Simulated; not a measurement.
**SrO (Fm-3m): V_Sr, q = +1**

How does the lattice of SrO (Fm-3m) respond to V_Sr at charge +1, and which states lie at the filling edge? The model is a cell of 24 host atoms with 1 Sr taken out.

Method: plane-wave PAW DFT, r2SCAN; relaxation and single points of a defect supercell at fixed charge in a uniform background.

### 1. Starting point

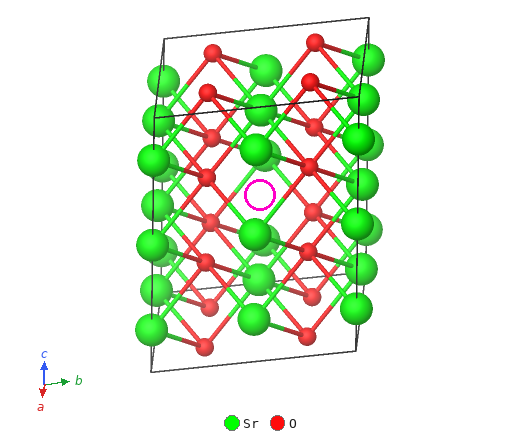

Start, viewed slightly off an axis; strontium green, oxygen red. A ring marks the centre wherever it is empty. Some periodic images of atoms are drawn too.

The cell holds 23 atoms: 11 Sr and 12 O. Its edges and angles: a = 7.298 Å, b = 7.298 Å, c = 10.947 Å, α = 60.0°, β = 60.0°, γ = 60.0°. It derives from SrO (space group Fm-3m). Nearest the centre at fractional (0.750, 0.250, 0.500): O23 at 2.58 Å, O4 at 2.58 Å, O10 at 2.58 Å, O6 at 2.58 Å, O17 at 2.58 Å, O21 at 2.58 Å, Sr5 at 3.65 Å, Sr3 at 3.65 Å. The cell carries charge +1.

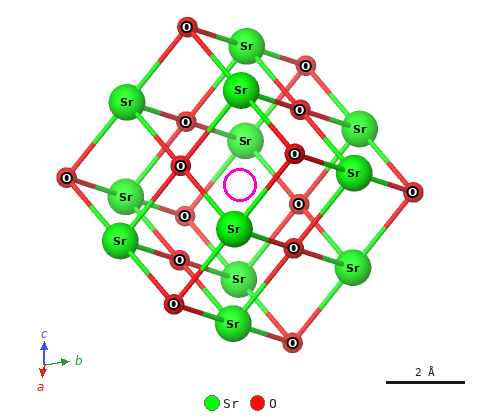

The atoms within 5 Å of the centre. A ring marks the centre wherever it is empty.

Coordinates:

```xyz
23
Lattice="0.0000 5.1603 5.1603 5.1603 0.0000 5.1603 7.7404 7.7404 0.0000" Properties=species:S:1:pos:R:3 pbc="T T T"
Sr    2.5801    2.5801    2.5801
O     0.0000    0.0000    0.0000
Sr    5.1603    5.1603    2.5801
O     2.5801    2.5801    0.0000
Sr    7.7404    7.7404    2.5801
O     5.1603    5.1603    0.0000
Sr    5.1603    2.5801    5.1603
O     2.5801    0.0000    2.5801
Sr    7.7404    5.1603    5.1603
O     5.1603    2.5801    2.5801
Sr   10.3205    7.7404    5.1603
O     7.7404    5.1603    2.5801
Sr    2.5801    5.1603    5.1603
O     0.0000    2.5801    2.5801
O     2.5801    5.1603    2.5801
Sr    7.7404   10.3205    5.1603
O     5.1603    7.7404    2.5801
Sr    5.1603    5.1603    7.7404
O     2.5801    2.5801    5.1603
Sr    7.7404    7.7404    7.7404
O     5.1603    5.1603    5.1603
Sr   10.3205   10.3205    7.7404
O     7.7404    7.7404    5.1603
```

Known beforehand: the electronic dielectric constant, 3.86, and the static one, 21.43, computed on the host (DFPT, PBEsol, on the r2SCAN cell), and a cell off the functional's own equilibrium shifts the ionic part.

The cell's shortest repeat is 7.3 Å.

The run is spin-polarised, with the moment locked to 1 μB.

### 2. Geometry, r2SCAN

Random displacements of about 0.05 Å break the site symmetry at the start, so that the relaxation can reach a distorted minimum if there is one. Forces are taken at one point at (¼, ¼, ¼). The cell holds 1 electron fewer than the neutral one, with a uniform background that keeps it neutral on the whole. The electron count is odd, so at least one spin is unpaired; this run locks the moment at 1 μB.

Input file qp1_M1.relax/input.yaml:

```yaml
crystal:
  lattice:
    - [0.0, 2.58013597, 2.58013597]
    - [2.58013597, 0.0, 2.58013597]
    - [2.58013597, 2.58013597, 0.0]
  atoms:
    - { symbol: Sr, position: [0.5, 0.5, 0.5] }
    - { symbol: O, position: [0.0, 0.0, 0.0] }
  supercell: [2, 2, 3]
  defects: [{ vacancy: 14 }]
total_charge: 1
basis:
  ecutwfc: 500
  xc_grid: 2
hamiltonian:
  xc: r2scan
  pseudopotentials: { kind: paw, paw: { folder: soft_1 } }
kpoints:
  mp_grid: { grid: [1, 1, 1], shift: [0.25, 0.25, 0.25] }
magnetization:
  spin_polarized: true
  initial_magnetization: 1
  spin_locking: { lock_magnetization: hard }
scf:
  occupations: { method: fixed }
  max_iter: 100
output:
  forces: true
  charged_corrections: { epsilon: 3.86, static_epsilon: 21.43 }
relax:
  f_tol: 0.02
  max_steps: 80
  random_displacement: { amplitude: 0.05, seed: 3376 }
checkpoint:
  write: "../qp1_M1.relax.run"
  compress: false
  write_wavefunctions: true
  write_every: 100000
```

Run with:

```bash
$ dft run input.yaml --threads 4 --pin off --max-ram 7536MiB --backend cpu --events-out ev --progress --plain --runs-dir out
```

Numbers of over 12 decimals in the logs are rounded to 6 here.

What it wrote:

```text
[... repeated set-up lines and file paths are left out, and long positions are rounded to six places ...]
Warning: This run holds its total moment fixed (magnetization.spin_locking.lock_magnetization: hard) and mixes its density by anderson or broyden (scf.mixing.algorithm, typed or taken by auto). [...]
Engine: dft, aarch64-unknown-linux-gnu
Pseudopotentials: kind: paw
Pseudopotential: Sr, paw, valence charge 10, recommended cutoff 500 eV (meta_gga), soft_1/Sr.paw
Pseudopotential: O, paw, valence charge 6, recommended cutoff 500 eV (meta_gga), soft_1/O.paw
Functional definition: r2SCAN
  parameter k0 = 0.174
  parameter k1 = 0.065
  parameter a1 = 4.9479
  exchange = r2scan_x(k0 = k0, k1 = k1, a1 = a1)
  correlation = r2scan_c
Crystal: 23 atoms, lattice volume = 412.229 Å³
Basis set: ecut = 500 eV, 10419 PW (Γ), exchange–correlation on 108×108×160 points (8 copies of the dense FFT grid, shifted against one another)
Bands: 114, of which v1, the nominal top of the filled ones, is band 91 counted from 1 (90 counted from 0)
Symmetry: 1 space group operations
k-points: 1
Non-local potential: Sr, projectors of the file, l = 0: 3, l = 1: 2, l = 2: 2
Non-local potential: O, projectors of the file, l = 0: 2, l = 1: 2, l = 2: 1
PAW form: soft (Blöchl's): semilocal exchange-correlation on the pseudo side does not see the compensation charge
PAW frozen core: Sr, regenerated for the run's functional (the file was generated under x = pbe(κ = 0.804, μ = 0.219515), c = pbe(β = 0.066725))
PAW frozen core: O, regenerated for the run's functional (the file was generated under x = pbe(κ = 0.804, μ = 0.219515), c = pbe(β = 0.066725))
PAW one-centre angular grid: Sr, 302 points (default); XC on 160 Gauss nodes
PAW one-centre angular grid: O, 302 points (default); XC on 160 Gauss nodes
Initial density: superposition of atomic densities (chi_scale 0.1, normalization cell, long waves kept (reshape's long-wave potential 0.27 eV rms))
Starting moments: Σ|m| = 1 μB on 23 of 23 sites
Initial wavefunctions: pseudopotential atomic-orbital guess
Functional: x = r2scan, c = r2scan; τ floored in thin density (d = 2e-4 eV/Å³)
SCF iter   1: F=—  HF=-45971.212421 eV  |F-HF|=—  |Δ(HF+E_count)|=         —  Δρ=4.91e-2 (↑4.03e-2 ↓4.91e-2)  dr2=4.01e1  dr2_τ=3.55e-1  dr2_m=2.38e-1  M=1.000 μB ∫|m|=1.084 μB  β_m=1.20  ethr=3.10e-3  ⟨swp⟩=12.0  Hψ=1206  notcnv=0  defer=38
preconditioner: auto → Resta (q_TF=auto, 2.379 Å⁻¹)  ε∞=3.2  [insulator: Δε(μ)=0.151 eV  Ē_g=15.557 eV  n_scr=88 (ndim 8)  ℏωp=23.1 eV  f_vac=0.005  ε∞_Penn≈3.2]
spin=Collinear: Resta preconditioning applied to the charge; magnetization (m = ρ↑ − ρ↓) channel mixes plain (no charge-response kernel on spin).
SCF iter   2: F=—  HF=-45967.983848 eV  |F-HF|=—  |Δ(HF+E_count)|=    3.23e0  Δρ=3.24e-2 (↑3.00e-2 ↓3.24e-2)  dr2=2.14e1  dr2_τ=3.60e-1  dr2_m=7.85e-2  M=1.000 μB ∫|m|=1.301 μB  β_m=1.20  ethr=3.10e-3  ⟨swp⟩=3.5  Hψ=498  notcnv=0  defer=38  κ⁻¹=1.0e0(r=1)
SCF iter   3: F=—  HF=-45966.902591 eV  |F-HF|=—  |Δ(HF+E_count)|=    1.08e0  Δρ=2.85e-2 (↑2.85e-2 ↓2.79e-2)  dr2=1.80e1  dr2_τ=1.98e-1  dr2_m=2.93e-2  M=1.000 μB ∫|m|=1.285 μB  β_m=1.20  ethr=3.10e-3  ⟨swp⟩=2.5  Hψ=400  notcnv=0  defer=43  κ⁻¹=2.3e-1(r=2)
SCF iter   4: F=—  HF=-45966.858752 eV  |F-HF|=—  |Δ(HF+E_count)|=   4.38e-2  Δρ=2.44e-2 (↑2.44e-2 ↓2.11e-2)  dr2=9.12e0  dr2_τ=1.42e-1  dr2_m=3.91e-1  M=1.000 μB ∫|m|=2.140 μB  β_m=1.20  ethr=3.10e-3  ⟨swp⟩=2.0  Hψ=265  notcnv=0  defer=43  κ⁻¹=8.4e-2(r=3)
SCF iter   5: F=—  HF=-45966.703134 eV  |F-HF|=—  |Δ(HF+E_count)|=   1.56e-1  Δρ=2.15e-2 (↑2.15e-2 ↓1.77e-2)  dr2=6.74e0  dr2_τ=7.15e-2  dr2_m=3.82e-1  M=1.000 μB ∫|m|=2.874 μB  β_m=1.20  ethr=3.10e-3  ⟨swp⟩=2.0  Hψ=224  notcnv=0  defer=43  κ⁻¹=3.1e-2(r=4)
SCF iter   6: F=—  HF=-45966.639416 eV  |F-HF|=—  |Δ(HF+E_count)|=   6.37e-2  Δρ=1.68e-2 (↑1.68e-2 ↓1.28e-2)  dr2=4.27e0  dr2_τ=3.69e-2  dr2_m=1.56e-1  M=1.000 μB ∫|m|=2.997 μB  β_m=1.20  ethr=3.10e-3  ⟨swp⟩=2.0  Hψ=223  notcnv=0  defer=43  κ⁻¹=5.4e-3(r=5)
SCF iter   7: F=—  HF=-45966.852212 eV  |F-HF|=—  |Δ(HF+E_count)|=   2.13e-1  Δρ=2.43e-2 (↑7.82e-3 ↓2.43e-2)  dr2=5.86e0  dr2_τ=6.78e-2  dr2_m=3.98e-1  M=1.000 μB ∫|m|=3.238 μB  β_m=1.20  ethr=2.36e-3  ⟨swp⟩=3.0  Hψ=375  notcnv=0  defer=43  κ⁻¹=1.1e-3(r=6)
SCF iter   8: F=—  HF=-45966.731506 eV  |F-HF|=—  |Δ(HF+E_count)|=   1.21e-1  Δρ=1.72e-2 (↑6.65e-3 ↓1.72e-2)  dr2=3.35e0  dr2_τ=2.89e-2  dr2_m=1.63e-1  M=1.000 μB ∫|m|=3.182 μB  β_m=1.20  ethr=2.36e-3  ⟨swp⟩=2.0  Hψ=247  notcnv=0  defer=43  κ⁻¹=8.9e-4(r=7)
SCF iter   9: F=—  HF=-45966.582502 eV  |F-HF|=—  |Δ(HF+E_count)|=   1.49e-1  Δρ=8.51e-3 (↑5.87e-3 ↓8.51e-3)  dr2=9.51e-1  dr2_τ=1.20e-2  dr2_m=6.09e-2  M=1.000 μB ∫|m|=3.153 μB  β_m=1.20  ethr=1.85e-3  ⟨swp⟩=2.0  Hψ=290  notcnv=0  defer=43  κ⁻¹=8.0e-4(r=8)
SCF iter  10: F=—  HF=-45966.730843 eV  |F-HF|=—  |Δ(HF+E_count)|=   1.48e-1  Δρ=1.62e-2 (↑7.31e-3 ↓1.62e-2)  dr2=1.90e0  dr2_τ=3.19e-2  dr2_m=2.80e-1  M=1.000 μB ∫|m|=2.962 μB  β_m=1.20  ethr=5.25e-4  ⟨swp⟩=2.5  Hψ=305  notcnv=0  defer=43  κ⁻¹=7.6e-4(r=8)
SCF iter  11: F=—  HF=-45966.792447 eV  |F-HF|=—  |Δ(HF+E_count)|=   6.16e-2  Δρ=1.68e-2 (↑6.20e-3 ↓1.68e-2)  dr2=1.88e0  dr2_τ=3.20e-2  dr2_m=2.99e-1  M=1.000 μB ∫|m|=3.080 μB  β_m=1.20  ethr=5.25e-4  ⟨swp⟩=2.0  Hψ=223  notcnv=0  defer=43  κ⁻¹=1.1e-3(r=8)
SCF iter  12: F=—  HF=-45966.850464 eV  |F-HF|=—  |Δ(HF+E_count)|=   5.80e-2  Δρ=2.03e-2 (↑7.86e-3 ↓2.03e-2)  dr2=3.02e0  dr2_τ=4.62e-2  dr2_m=4.19e-1  M=1.000 μB ∫|m|=3.274 μB  β_m=1.20  ethr=5.25e-4  ⟨swp⟩=1.5  Hψ=221  notcnv=0  defer=43  κ⁻¹=1.9e-3(r=8)
SCF iter  13: F=—  HF=-45966.776662 eV  |F-HF|=—  |Δ(HF+E_count)|=   7.38e-2  Δρ=1.39e-2 (↑4.71e-3 ↓1.39e-2)  dr2=1.30e0  dr2_τ=2.12e-2  dr2_m=1.99e-1  M=1.000 μB ∫|m|=3.086 μB  β_m=1.20  ethr=5.25e-4  ⟨swp⟩=2.0  Hψ=223  notcnv=0  defer=41  κ⁻¹=6.5e-4(r=8)
SCF iter  14: F=—  HF=-45966.883372 eV  |F-HF|=—  |Δ(HF+E_count)|=   1.07e-1  Δρ=2.24e-2 (↑2.24e-2 ↓1.87e-2)  dr2=7.82e0  dr2_τ=8.19e-2  dr2_m=5.42e-1  M=1.000 μB ∫|m|=2.888 μB  β_m=1.20  ethr=5.25e-4  ⟨swp⟩=2.5  Hψ=225  notcnv=0  defer=43  κ⁻¹=6.8e-4(r=8)
SCF iter  15: F=—  HF=-45966.932494 eV  |F-HF|=—  |Δ(HF+E_count)|=   4.91e-2  Δρ=2.64e-2 (↑2.64e-2 ↓1.76e-2)  dr2=8.98e0  dr2_τ=9.46e-2  dr2_m=6.63e-1  M=1.000 μB ∫|m|=2.964 μB  β_m=1.20  ethr=5.25e-4  ⟨swp⟩=1.5  Hψ=221  notcnv=0  defer=41  κ⁻¹=4.6e-4(r=8)
SCF iter  16: F=—  HF=-45966.873128 eV  |F-HF|=—  |Δ(HF+E_count)|=   5.94e-2  Δρ=2.36e-2 (↑2.36e-2 ↓1.34e-2)  dr2=6.29e0  dr2_τ=6.89e-2  dr2_m=5.03e-1  M=1.000 μB ∫|m|=2.992 μB  β_m=1.20  ethr=5.25e-4  ⟨swp⟩=1.5  Hψ=221  notcnv=0  defer=36  κ⁻¹=8.8e-4(r=8)
[...]
SCF iter  19: F=—  HF=-45967.805018 eV  |F-HF|=—  |Δ(HF+E_count)|=   1.31e-8  Δρ=5.58e-6 (↑1.97e-6 ↓5.58e-6)  dr2=1.94e-7  dr2_τ=2.92e-9  dr2_m=2.45e-8  M=1.000 μB ∫|m|=3.215 μB  β_m=1.20  ethr=5.52e-11  ⟨swp⟩=4.0  Hψ=667  notcnv=0  κ⁻¹=9.1e-5(r=8)
SCF iter  20: F=—  HF=-45967.805018 eV  |F-HF|=—  |Δ(HF+E_count)|=   1.78e-8  Δρ=3.65e-6 (↑1.75e-6 ↓3.65e-6)  dr2=1.06e-7  dr2_τ=1.63e-9  dr2_m=1.38e-8  M=1.000 μB ∫|m|=3.215 μB  β_m=1.20  ethr=1.06e-10  ⟨swp⟩=2.0  Hψ=307  notcnv=0  defer=32  κ⁻¹=7.1e-5(r=8)
SCF iter  21: F=-45967.805018 eV  HF=-45967.805018 eV  |F-HF|=5.54e-9  |Δ(HF+E_count)|=  8.59e-10  Δρ=1.34e-6 (↑9.74e-7 ↓1.34e-6)  dr2=1.52e-8  dr2_τ=2.31e-10  dr2_m=1.45e-9  M=1.000 μB ∫|m|=3.215 μB  ethr=5.52e-11  ⟨swp⟩=3.0  Hψ=485  notcnv=0
SCF 9 converged in 21 iterations: F = -45967.805018 eV  dr2 = 1.52e-8
relax step   9: F+E_penalty+E_count = -45967.80501841 eV  Δ(F+E_penalty+E_count) = -4.343e-4 eV  max|allowed force component| = 1.149e-2 eV/Å  Δτ_max = 0.0071 Å  (21 SCF iters, accepted)
NSCF: frozen V_eff on 1 k-points
the band table was solved once a step of the walk had ended and its energy, with any forces and stress, was formed, with the checks that follow a solve (1474 applications of the Hamiltonian). They found nothing against the state; [...]
iter 1 solved again at ethr=8.16e-12 eV; its pass at ethr=3.10e-3 eV (dr2=1.48e-8 eV) is discarded
SCF iter   1: F=—  HF=-45967.805018 eV  |F-HF|=—  |Δ(HF+E_count)|=         —  Δρ=1.34e-6 (↑9.75e-7 ↓1.34e-6)  dr2=1.52e-8  dr2_τ=2.31e-10  dr2_m=1.45e-9  M=1.000 μB ∫|m|=3.215 μB  β_m=1.20  ethr=8.16e-12  ⟨swp⟩=1.0  Hψ=640  notcnv=0
SCF iter   2: F=-45967.805018 eV  HF=-45967.805018 eV  |F-HF|=2.52e-9  |Δ(HF+E_count)|=  1.53e-10  Δρ=1.26e-6 (↑6.96e-7 ↓1.26e-6)  dr2=9.40e-9  dr2_τ=2.47e-10  dr2_m=1.36e-9  M=1.000 μB ∫|m|=3.215 μB  ethr=8.16e-12  ⟨swp⟩=3.0  Hψ=467  notcnv=0
SCF 10 converged in 2 iterations: F = -45967.805018 eV  dr2 = 9.40e-9
NSCF: frozen V_eff on 1 k-points
the band table was solved once a step of the walk had ended and its energy, with any forces and stress, was formed, with the checks that follow a solve (1038 applications of the Hamiltonian). They found nothing against the state; [...]
SCF converged after 2 iterations
Stability not checked: this state was not tested for a lower state beside it, because the mixer in use, unlike msr1, does not test its closes by its own steps (another_mixer; see scf.mixing.algorithm and scf.lower_state_search)
Magnetization: 1.0000 μB (91.0000 up, 90.0000 down)
Absolute magnetization: 3.2176 μB (∫|ρ↑−ρ↓|, with the PAW one-centre terms)
Spin contamination: 0.9988 ħ² per cell (⟨S²⟩ above its minimum at these occupations)
Per-site moments (μB) at R_I (Å): [(-0.000863922, 1.047061), (0.026750, 1.042862), (-0.00308996, 1.059831), [... 20 left out ...]
Free energy (F): -45967.805018 eV
Harris-Foulkes:  -45967.805018 eV  (|F-HF|=2.52e-9)
Internal energy: -45967.805018 eV  (E = F + TS)
E sigma→0 (E₀):  -45967.805018 eV
Fermi energy:    6.619015 (↑ 6.404011, ↓ 6.619015) eV
--- Per-component energies (eV) ---
  E_band       = -967.793072
  E_kinetic    = 4606.534229
  E_local      = -11151.785936  (includes V_loc(G=0)·N_el)
  E_nonlocal   = 3178.070707
  E_hartree    = 3172.102999
  E_xc         = -2674.534712
  E_vxc        = -3115.601125  (∫ρ·V_xc dr)
  E_paw        = -31801.435263  (= ΣΔE_a)
  E_vpaw       = -1009.913625  (= ΣTr[D̂ρ^β])
  E_aug_tail   = 0.003141  (compensation charges beyond the density's cutoff)
  E_vtau       = 180.693662  (kinetic-family band-sum trace: ∫τ·v_τ [+ j·A + Jᵃ·Aᵃ] dr)
  E_ewald      = -11294.770492
  E_core_change = -1.989692  (= ΣΔE_core)
  E_smearing   = -0.000000  (= −TS)
  E_closure    = 0.000000  (closes the sum)
  E_deformation_potential = 17.272484  (in the stress; not in F)
  Σ components = -45967.805018   (vs F -45967.805018, Δ=0.00e0)
--- Forces (eV/Å), atoms counted from 1 ---
  atom   1  Sr    -0.00389475     0.01150060    -0.00143588
  atom   2  O     -0.00054733     0.00051027    -0.00005708
  atom   3  Sr    -0.00464358     0.00073449     0.00301094
  atom   4  O      0.00248203    -0.00129384     0.00135101
  atom   5  Sr    -0.00311919     0.00169203     0.00100324
  atom   6  O      0.00175594    -0.00007736     0.00235568
  atom   7  Sr     0.00259491     0.00230562     0.00315909
  atom   8  O      0.00009467    -0.00069718    -0.00130216
  atom   9  Sr    -0.00297405    -0.00170177     0.00467226
  atom  10  O     -0.00008115    -0.00077217     0.00115458
  atom  11  Sr     0.00166390     0.00182196     0.00225842
  atom  12  O     -0.00013676    -0.00039165    -0.00266207
  atom  13  Sr    -0.00023534     0.00174064    -0.01058668
  atom  14  O      0.00147067     0.00098984    -0.00277266
  atom  15  O      0.00097255     0.00089630    -0.00226377
  atom  16  Sr    -0.00328084    -0.00206103     0.00011353
  atom  17  O     -0.00338163    -0.00454130     0.00218822
  atom  18  Sr     0.01090140    -0.00320002     0.00056045
  atom  19  O     -0.00041695    -0.00120863     0.00057190
  atom  20  Sr    -0.00041389    -0.00433535     0.00226550
  atom  21  O     -0.00044431     0.00024617     0.00171870
  atom  22  Sr     0.00222331    -0.00273738     0.00280168
  atom  23  O      0.00008384     0.00129386     0.00147843
  max |Σ_I F_I| component: 9.58e-3 eV/Å
--- Charged-cell corrections in eV (Makov–Payne, q = +1.000 e, ε = 21.430) ---
  F (periodic)     = -45967.805018  (uncorrected; the corrections below are reported, never added to it)
  E_corr1          = +0.125821  (monopole, q²α_M/2εL)
  F Makov-Payne    = -45967.679197  (F + E_corr1; no measured alignment; for a localised charge, not one spread in a band: unchecked)
  no potential alignment in this run, which stands beside a crystal: run the host's input off dft write-host-input, and read the two finished runs by dft place-levels (neither reads a slab, a wire or a sheet, whose cell leaves a vacuum)
--- Band table (eV) ---
  k-point 0 ↑: bands = ["-26.7372", "-26.6702", "-26.6639", "-26.6571", [... 106 left out ...] "14.6199", "14.6408", "14.8436", "14.8838"]
  k-point 0 ↓: bands = ["-26.7384", "-26.6709", "-26.6674", "-26.6571", [... 106 left out ...] "14.6331", "14.6694", "14.8646", "14.8918"]
--- Relaxed structure (9 steps of the walk, 8 accepted, 0 SCFs on fresh bases) ---
  F+E_penalty+E_count = -45967.80501841 eV   max|allowed force component| = 1.149e-2 eV/Å
  atoms:
    - { symbol: Sr, position: [0.245536, 0.243502, 0.173422] }
    - { symbol: O, position: [-0.005894, 0.002715, 0.000152] }
    - { symbol: Sr, position: [0.253356, 0.248237, 0.500746] }
    - { symbol: O, position: [0.024824, -0.025485, 0.321793] }
    - { symbol: Sr, position: [0.254902, 0.249784, 0.826824] }
    - { symbol: O, position: [0.021436, -0.021598, 0.678049] }
    - { symbol: Sr, position: [0.258475, 0.756104, 0.149983] }
    - { symbol: O, position: [-0.004973, 0.492508, 0.006670] }
    - { symbol: Sr, position: [0.251157, 0.749015, 0.500004] }
    - { symbol: O, position: [0.023956, 0.521578, 0.317625] }
    - { symbol: Sr, position: [0.240692, 0.738352, 0.849694] }
    - { symbol: O, position: [0.001524, 0.498992, 0.665492] }
    - { symbol: Sr, position: [0.749729, 0.247315, 0.168175] }
    - { symbol: O, position: [0.503650, 0.001196, -0.004334] }
    - { symbol: O, position: [0.500169, -0.002211, 0.335231] }
    - { symbol: Sr, position: [0.751424, 0.249007, 0.831222] }
    - { symbol: O, position: [0.475484, -0.027115, 0.686169] }
    - { symbol: Sr, position: [0.745858, 0.743086, 0.173484] }
    - { symbol: O, position: [0.505097, 0.491651, 0.000238] }
    - { symbol: Sr, position: [0.750630, 0.751191, 0.500705] }
    - { symbol: O, position: [0.476901, 0.522313, 0.321892] }
    - { symbol: Sr, position: [0.752226, 0.752333, 0.826900] }
    - { symbol: O, position: [0.480978, 0.519228, 0.677884] }
```

Elapsed: 2.9 min, on 4 threads of Arm Neoverse V1, shared host; peak memory 1.1 GiB.

(Continued in part 2 of 2.)

[Logs are printed without paths, hosts, clocks, repeated set-up lines and the standing remarks that a program may print on its own settings, such as how far it seeks lower states.]

[Hosts, paths, dates, database ids (printed as entryN), source tags and the programs' standing remarks are cut or masked in the printed files.]

[A defect's name tells the site on which it was built; relaxed atoms can leave that site.]

[For some hosts the program warned that the k-mesh of the response run may be too coarse for force constants and the static dielectric constant; such warnings are not shown here.]
